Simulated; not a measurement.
# Exchange couplings of LaMnO₃

LaMnO₃ in the orthorhombic space group Pnma, with a = 5.747 Å, b = 7.693 Å and c = 5.537 Å. The couplings belong to the ferromagnetic state, computed with PBEsol+U (a plane-wave cutoff of 420 eV and 6 × 4 × 6 k-points), with U = 4 eV on Mn d; the moments are 3.35 μB on Mn, counted near the atoms alone. They come from small turns of the moments, whose directions were held while everything else could respond. Energies follow E = −Σ J(ij) e(i)·e(j) over all i ≠ j (each pair enters twice) with unit vectors e; J > 0 favours parallel moments.

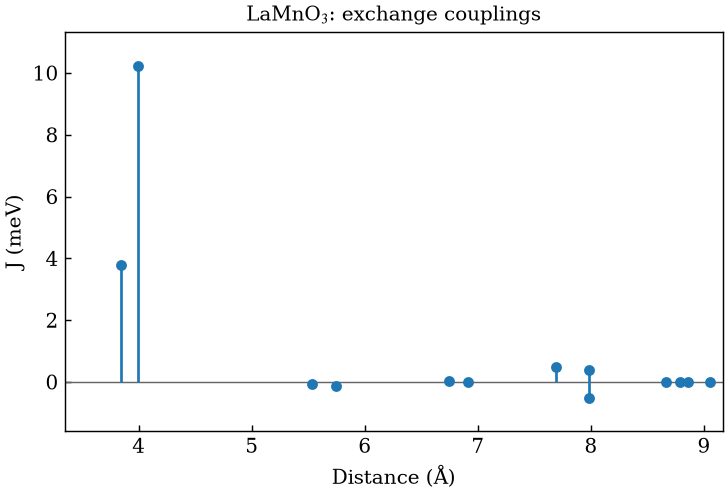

The strongest coupling, 10.2 meV, joins Mn–Mn pairs 3.99 Å apart (4 neighbours) and favours parallel moments. That isn't the nearest pair: at 3.85 Å the coupling is 3.77 meV. No pair farther apart than 3.99 Å has more than a tenth of the largest coupling (pairs were taken out to 9.1 Å). As a check, the couplings were set against total energies of other collinear orders: the costliest of the four lies 105.2 meV a magnetic atom above this state in self-consistent runs, and 97.0 meV by the couplings. The real crystal has ferromagnetic layers that alternate in direction below about 140 K (arXiv:0704.1402); the couplings found here favour parallel layers instead, against experiment.

Run times and hardware (PBEsol+U, spin-polarised, LaMnO3, cutoff 420 eV), all on 1 × NVIDIA GB200 with 32 threads of Arm Neoverse V2, shared host:

| run | atoms | k-mesh | runs | wall time |
| --- | --- | --- | --- | --- |
| SCF | 20 | 6×4×6 | 2 | 3.4 to 4.2 s each |
| SCF | 40 | 3×4×6 | 1 | 6.3 s |
| SCF | 40 | 6×4×3 | 1 | 4.9 s |
| SCF, exchange couplings and bands, from a saved state | 20 | 6×4×6 | 1 | 56 s |

Each time is that of one step. Some steps read the files of earlier runs, which need not all be listed here.
